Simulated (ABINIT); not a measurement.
**Single-point calculation, with input and output: ZrB2**

- system: ZrB2 (P6/mmm, 3 atoms in the cell)
- method: Kohn-Sham DFT of a periodic cell, PBE, JTH PAW PBE v2.0, no spin polarisation (ABINIT 10.8.3)

The structure derives from an entry of the Crystallography Open Database. The geometry was changed: biaxial strain of 1 %.

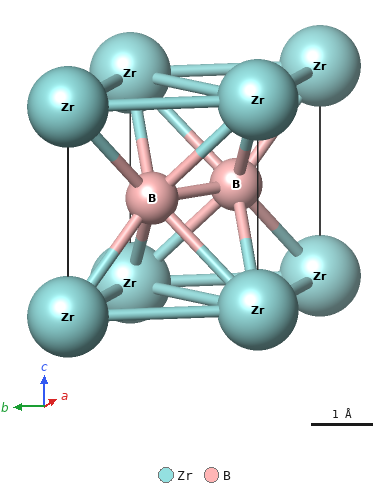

The structure as given in the input (ball-and-stick view of the cell of the calculation, seen at an oblique angle). An atom can appear more than once, as a periodic image. Near neighbours in the periodic cell (some may lie outside the picture): Zr has 12 B at 2.56 Å and 6 Zr at 3.20 Å; B has 3 B at 1.85 Å and 6 Zr at 2.56 Å.

### Input
```
# Pseudopotentials
pp_dirpath "./"
pseudos "Zr.GGA_PBE-JTH.xml, B.GGA_PBE-JTH.xml"

# Structure
acell 3*1.0 Angstrom
rprim
     3.2017000000     0.0000000000     0.0000000000
    -1.6008500000     2.7727535353     0.0000000000
     0.0000000000     0.0000000000     3.5330000000
ntypat 2
znucl 40 5
natom 3
typat 1 2 2
xcart
     0.0000000000     0.0000000000     0.0000000000
     1.6008500002     0.9242511783     1.7665000000
    -0.0000000002     1.8485023570     1.7665000000 Angstrom
chkprim 0
chksymtnons 0
tolsym 1.0e-6

# Plane-wave basis
ecut 17.0
pawecutdg 34.0
pawxcdev 0

# k points
kptopt 1
ngkpt 10 10 8
nshiftk 1
shiftk 0.0 0.0 0.0

# Exchange and correlation
ixc 11

# Bands and occupations
nband 13
occopt 3
tsmear 0.05 eV

# SCF cycle
nstep 100
tolvrs 1.0e-9

# Output
iomode 3
prtwf 0
prtden 0
prteig 0
prtebands 0
enunit 2
```

Hardware: 1 thread of Intel Xeon @ 2.50GHz (Skylake/Cascade Lake), 96 GiB of memory available, shared host.

Launched with:
```bash
abinit run.abi > log 2>&1
```

### Output
```
.Version 10.8.3 of ABINIT
 Symmetries : space group P6/m m m (#191); Bravais hP (primitive hexag.)
================================================================================
 Values of the parameters that define the memory need of the present run
     intxc =       0    ionmov =       0      iscf =      17    lmnmax =      18
     lnmax =       6     mgfft =      27  mpssoang =       3    mqgrid =    3001
     natom =       3  nloc_mem =       2    nspden =       1   nspinor =       1
    nsppol =       1      nsym =      24    n1xccc =       1    ntypat =       2
    occopt =       3   xclevel =       2
       mpw =         724          nfft =       15552          nkpt =          70
 PAW method is used; the additional fine FFT grid is defined by:
   mgfftf=        36    nfftf =     36864
================================================================================
================================================================================

--------------------------------------------------------------------------------
------------- Echo of variables that govern the present computation ------------
--------------------------------------------------------------------------------
 -outvars: echo values of preprocessed input variables --------
            acell      1.8897261259E+00  1.8897261259E+00  1.8897261259E+00 Bohr
              amu      9.12240000E+01  1.08110000E+01
          chkprim           0
      chksymtnons           0
             ecut      1.70000000E+01 Hartree
           enunit           2
                       outvar_i_n : Printing only first  50 k-points.
              ixc          11
                       outvar_i_n : Printing only first  50 k-points.
         kptrlatt       10    0    0      0   10    0      0    0    8
          kptrlen      5.34112192E+01
            natom           3
            nband          13
            ngfft          24      24      27
          ngfftdg          32      32      36
             nkpt          70
            nstep         100
             nsym          24
           ntypat           2
                       prtocc : prtvol=0, do not print more k-points.
           occopt           3
        pawecutdg      3.40000000E+01 Hartree
         pawxcdev           0
           prtden           0
        prtebands           0
           prteig           0
            prtwf           0
            rprim      3.2017000000E+00  0.0000000000E+00  0.0000000000E+00
                      -1.6008500000E+00  2.7727535353E+00  0.0000000000E+00
                       0.0000000000E+00  0.0000000000E+00  3.5330000000E+00
          spgroup         191
           tolsym      1.00000000E-06
           tolvrs      1.00000000E-09
           tsmear      1.83746611E-03 Hartree
            typat      1  2  2
           useylm           1
                       outvars : Printing only first  50 k-points.
           xangst      0.0000000000E+00  0.0000000000E+00  0.0000000000E+00
                       1.6008500000E+00  9.2425117843E-01  1.7665000000E+00
                      -6.4970534606E-16  1.8485023569E+00  1.7665000000E+00
            xcart      0.0000000000E+00  0.0000000000E+00  0.0000000000E+00
                       3.0251680687E+00  1.7465815988E+00  3.3382012014E+00
                      -1.2277651666E-15  3.4931631976E+00  3.3382012014E+00
             xred      0.0000000000E+00  0.0000000000E+00  0.0000000000E+00
                       6.6666666667E-01  3.3333333333E-01  5.0000000000E-01
                       3.3333333333E-01  6.6666666667E-01  5.0000000000E-01
            znucl       40.00000    5.00000

================================================================================

 chkinp: Checking input parameters for consistency.

================================================================================
== DATASET  1 ==================================================================

--- !DatasetInfo
iteration_state: {dtset: 1, }
dimensions: {natom: 3, nkpt: 70, mband: 13, nsppol: 1, nspinor: 1, nspden: 1, mpw: 724, }
cutoff_energies: {ecut:  17.0, pawecutdg:  34.0, }
electrons: {nelect:   1.80000000E+01, charge:   0.00000000E+00, occopt:   3.00000000E+00, tsmear:   1.83746611E-03, }
meta: {optdriver: 0, ionmov: 0, optcell: 0, iscf: 17, paral_kgb: 0, }
...

 Exchange-correlation functional for the present dataset will be:
  GGA: Perdew-Burke-Ernzerhof functional - ixc=11
  J.P.Perdew, K.Burke, M.Ernzerhof, PRL 77, 3865 (1996)

 Real(R)+Recip(G) space primitive vectors, cartesian coordinates (Bohr,Bohr^-1):
 R(1)=  6.0503361  0.0000000  0.0000000  G(1)=  0.1652801  0.0954245  0.0000000
 R(2)= -3.0251681  5.2397448  0.0000000  G(2)=  0.0000000  0.1908490  0.0000000
 R(3)=  0.0000000  0.0000000  6.6764024  G(3)=  0.0000000  0.0000000  0.1497813
 Unit cell volume ucvol=  2.1165676E+02 bohr^3
 Angles (23,13,12)=  9.00000000E+01  9.00000000E+01  1.20000000E+02 degrees

 Coarse grid specifications (used for wave-functions):

 getcut: wavevector=  0.0000  0.0000  0.0000  ngfft=  24  24  27
         ecut(hartree)=     17.000   => boxcut(ratio)=   2.09817

 Fine grid specifications (used for densities):

 getcut: wavevector=  0.0000  0.0000  0.0000  ngfft=  32  32  36
         ecut(hartree)=     34.000   => boxcut(ratio)=   2.01496

--- Pseudopotential description ------------------------------------------------
- pspini: atom type   1  psp file is ./Zr.GGA_PBE-JTH.xml
 Pseudopotential format is: paw10
 basis_size (lnmax)=  6 (lmn_size= 18), orbitals=   0   0   1   1   2   2
 Spheres core radius: rc_sph= 2.22030268
 Shapefunction is BESSEL type: shapef(r,l)=aa(1,l)*jl(q(1,l)*r)+aa(2,l)*jl(q(2,l)*r)
 Radius for shape functions =  2.22030268
 Compensation charge density is not taken into account in XC energy/potential

- pspini: atom type   2  psp file is ./B.GGA_PBE-JTH.xml
 Pseudopotential format is: paw10
 basis_size (lnmax)=  4 (lmn_size=  8), orbitals=   0   0   1   1
 Spheres core radius: rc_sph= 1.70616958
 Shapefunction is SIN type: shapef(r)=[sin(pi*r/rshp)/(pi*r/rshp)]**2
 Radius for shape functions =  1.40269776
 Compensation charge density is not taken into account in XC energy/potential

   4.31815220E+02                                ecore*ucvol(ha*bohr**3)
--------------------------------------------------------------------------------

================================================================================

--- !BeginCycle
iteration_state: {dtset: 1, }
solver: {iscf: 17, nstep: 100, nline: 4, wfoptalg: 10, }
tolerances: {tolvrs: 1.00E-09, }
...

     iter   Etot(hartree)      deltaE(h)  residm     nres2
 ETOT  1  -53.307494066389    -5.331E+01 3.837E-01 9.332E+00
 ETOT  2  -53.344877401403    -3.738E-02 3.002E-02 7.554E-01
 ETOT  3  -53.345363672361    -4.863E-04 1.045E-02 1.698E-01
 ETOT  4  -53.345425539130    -6.187E-05 1.337E-03 5.511E-04
 ETOT  5  -53.345428831151    -3.292E-06 8.239E-04 9.019E-05
 ETOT  6  -53.345428944436    -1.133E-07 2.239E-03 5.342E-06
 ETOT  7  -53.345428933946     1.049E-08 2.318E-03 4.008E-07
 ETOT  8  -53.345428934628    -6.826E-10 1.581E-03 6.341E-08
 ETOT  9  -53.345428934423     2.047E-10 1.045E-03 9.390E-10

 At SCF step    9       nres2   =  9.39E-10 < tolvrs=  1.00E-09 =>converged.

 Cartesian components of stress tensor (hartree/bohr^3)
  sigma(1 1)=  1.94761344E-04  sigma(3 2)=  0.00000000E+00
  sigma(2 2)=  1.94761344E-04  sigma(3 1)=  0.00000000E+00
  sigma(3 3)=  3.35476363E-05  sigma(2 1)=  0.00000000E+00

--- !ResultsGS
iteration_state: {dtset: 1, }
comment   : Summary of ground state results
lattice_vectors:
- [  6.0503361,   0.0000000,   0.0000000, ]
- [ -3.0251681,   5.2397448,   0.0000000, ]
- [  0.0000000,   0.0000000,   6.6764024, ]
lattice_lengths: [   6.05034,    6.05034,    6.67640, ]
lattice_angles: [ 90.000,  90.000, 120.000, ] # degrees, (23, 13, 12)
lattice_volume:   2.1165676E+02
convergence: {deltae:  2.047E-10, res2:  9.390E-10, residm:  1.045E-03, diffor: null, }
etotal    :  -5.33454289E+01
entropy   :   0.00000000E+00
fermie    :   4.47815467E-01
cartesian_stress_tensor: # hartree/bohr^3
- [  1.94761344E-04,   0.00000000E+00,   0.00000000E+00, ]
- [  0.00000000E+00,   1.94761344E-04,   0.00000000E+00, ]
- [  0.00000000E+00,   0.00000000E+00,   3.35476363E-05, ]
pressure_GPa:  -4.1491E+00
xred      :
- [  0.0000E+00,   0.0000E+00,   0.0000E+00, Zr]
- [  6.6667E-01,   3.3333E-01,   5.0000E-01,  B]
- [  3.3333E-01,   6.6667E-01,   5.0000E-01,  B]
cartesian_forces: # hartree/bohr
- [  9.27167916E-30,   1.07060129E-30,  -0.00000000E+00, ]
- [ -1.85433583E-30,  -2.14120258E-29,  -0.00000000E+00, ]
- [ -7.41734333E-30,   2.03414245E-29,  -0.00000000E+00, ]
force_length_stats: {min:   9.33328568E-30, max:   2.16515712E-29, mean:   1.74923426E-29, }
...

 Integrated electronic density in atomic spheres:
 ------------------------------------------------
 Atom  Sphere_radius  Integrated_density
    1        2.22030          9.11225014
    2        1.70617          1.79818571
    3        1.70617          1.79818571

================================================================================

 ----iterations are completed or convergence reached----

 Mean square residual over all n,k,spin=   32.450E-07; max=  10.449E-04
 reduced coordinates (array xred) for    3 atoms
       0.000000000000      0.000000000000      0.000000000000
       0.666666666667      0.333333333333      0.500000000000
       0.333333333333      0.666666666667      0.500000000000
 rms dE/dt=  7.0513E-29; max dE/dt=  1.0097E-28; dE/dt below (all hartree)
    1       0.000000000000      0.000000000000      0.000000000000
    2       0.000000000000      0.000000000000      0.000000000000
    3       0.000000000000     -0.000000000000      0.000000000000

 cartesian coordinates (angstrom) at end:
    1      0.00000000000000     0.00000000000000     0.00000000000000
    2      1.60085000000000     0.92425117843333     1.76650000000000
    3     -0.00000000000000     1.84850235686667     1.76650000000000

 cartesian forces (hartree/bohr) at end:
    1      0.00000000000000     0.00000000000000    -0.00000000000000
    2     -0.00000000000000    -0.00000000000000    -0.00000000000000
    3     -0.00000000000000     0.00000000000000    -0.00000000000000
 frms,max,avg= 1.0634400E-29 2.1412026E-29   0.000E+00  0.000E+00  0.000E+00 h/b

 cartesian forces (eV/Angstrom) at end:
    1      0.00000000000000     0.00000000000000    -0.00000000000000
    2     -0.00000000000000    -0.00000000000000    -0.00000000000000
    3     -0.00000000000000     0.00000000000000    -0.00000000000000
 frms,max,avg= 5.4684283E-28 1.1010506E-27   0.000E+00  0.000E+00  0.000E+00 e/A
 length scales=  1.889726125908  1.889726125908  1.889726125908 bohr
              =  1.000000000000  1.000000000000  1.000000000000 angstroms
 Fermi (or HOMO) energy (hartree) =   0.44782   Average Vxc (hartree)=  -0.45475
 Eigenvalues (hartree) for nkpt=  70  k points:
 kpt#   1, nband= 13, wtk=  0.00125, kpt=  0.0000  0.0000  0.0000 (reduced coord)
  -1.33885   -0.53623   -0.51799   -0.51799   -0.01314    0.35330    0.35330    0.35870
   0.36705    0.57235    0.57235    0.60358    0.60683
      occupation numbers for kpt#   1
   2.00000    2.00000    2.00000    2.00000    2.00000    2.00000    2.00000    2.00000
   2.00000    0.00000    0.00000    0.00000    0.00000
 prteigrs : prtvol=0 or 1, do not print more k-points.

 Fermi (or HOMO) energy (eV) =  12.18568   Average Vxc (eV)= -12.37441
 Eigenvalues (   eV  ) for nkpt=  70  k points:
 kpt#   1, nband= 13, wtk=  0.00125, kpt=  0.0000  0.0000  0.0000 (reduced coord)
 -36.43196  -14.59147  -14.09519  -14.09519   -0.35760    9.61370    9.61370    9.76067
   9.98791   15.57450   15.57451   16.42421   16.51280
 prteigrs : prtvol=0 or 1, do not print more k-points.

--- !EnergyTerms
iteration_state     : {dtset: 1, }
comment             : Components of total free energy in Hartree
kinetic             :  1.56614334269867E+01
hartree             :  6.96856511630589E+00
xc                  : -9.10134987200235E+00
Ewald energy        : -4.79792491391458E+01
psp_core            :  2.04016739502495E+00
local_psp           : -3.23851581405644E+01
PAW spherical_terms :  1.14502747878912E+01
internal            : -5.33453164255038E+01
'-kT*entropy'       : -1.16083045844200E-04
total_energy        : -5.33454325085497E+01
total_energy_eV     : -1.45160316844906E+03
...

--- !EnergyTermsDC
iteration_state     : {dtset: 1, }
comment             : '"Double-counting" decomposition of free energy'
band_energy         : -3.26542311706308E+00
Ewald energy        : -4.79792491391458E+01
psp_core            :  2.04016739502495E+00
xc_dc               : -5.47065125435256E+00
PAW spherical_terms :  1.32984326415886E+00
internal            : -5.33453128513776E+01
'-kT*entropy'       : -1.16083045844200E-04
total_energy_dc     : -5.33454289344235E+01
total_energy_dc_eV  : -1.45160307119213E+03
...

--- !EnergyTermsWithPAWCore
iteration_state     : {dtset: 1, }
comment             : 'Components of total free energy, including PAW core contributions'
Total energy        : -3.64860952236320E+03
Total energy DC     : -3.64860951878907E+03
Total energy (eV)   : -9.92837229737893E+04
Total energy DC (eV): -9.92837228765324E+04
...

 Cartesian components of stress tensor (hartree/bohr^3)
  sigma(1 1)=  1.94761344E-04  sigma(3 2)=  0.00000000E+00
  sigma(2 2)=  1.94761344E-04  sigma(3 1)=  0.00000000E+00
  sigma(3 3)=  3.35476363E-05  sigma(2 1)=  0.00000000E+00

-Cartesian components of stress tensor (GPa)         [Pressure= -4.1491E+00 GPa]
- sigma(1 1)=  5.73007658E+00  sigma(3 2)=  0.00000000E+00
- sigma(2 2)=  5.73007658E+00  sigma(3 1)=  0.00000000E+00
- sigma(3 3)=  9.87005537E-01  sigma(2 1)=  0.00000000E+00

== END DATASET(S) ==============================================================
================================================================================

 -outvars: echo values of variables after computation  --------
            acell      1.8897261259E+00  1.8897261259E+00  1.8897261259E+00 Bohr
           etotal     -5.3345428934E+01
            fcart      9.2716791612E-30  1.0706012919E-30 -0.0000000000E+00
                      -1.8543358322E-30 -2.1412025838E-29 -0.0000000000E+00
                      -7.4173433289E-30  2.0341424546E-29 -0.0000000000E+00
            rprim      3.2017000000E+00  0.0000000000E+00  0.0000000000E+00
                      -1.6008500000E+00  2.7727535353E+00  0.0000000000E+00
                       0.0000000000E+00  0.0000000000E+00  3.5330000000E+00
           strten      1.9476134447E-04  1.9476134444E-04  3.3547636314E-05
                       0.0000000000E+00  0.0000000000E+00  0.0000000000E+00
           xangst      0.0000000000E+00  0.0000000000E+00  0.0000000000E+00
                       1.6008500000E+00  9.2425117843E-01  1.7665000000E+00
                      -6.4970534606E-16  1.8485023569E+00  1.7665000000E+00
             xred      0.0000000000E+00  0.0000000000E+00  0.0000000000E+00
                       6.6666666667E-01  3.3333333333E-01  5.0000000000E-01
                       3.3333333333E-01  6.6666666667E-01  5.0000000000E-01
 Calculation completed.
```

### Key numbers

| quantity | value |
| --- | --- |
| outcome | converged |
| space group (tolerance 0.01 Å) | P6/mmm (191) |
| electrons treated | 18 |
| free energy | −1451.6031 eV |
| Fermi energy | 12.186 eV |
| gap on the k-point mesh | none (metallic) |
| pressure | −4.15 GPa |
| largest force (length of the vector) | under 0.001 eV/Å |
| wall time | 23 s |
| peak memory | 0.11 GiB |
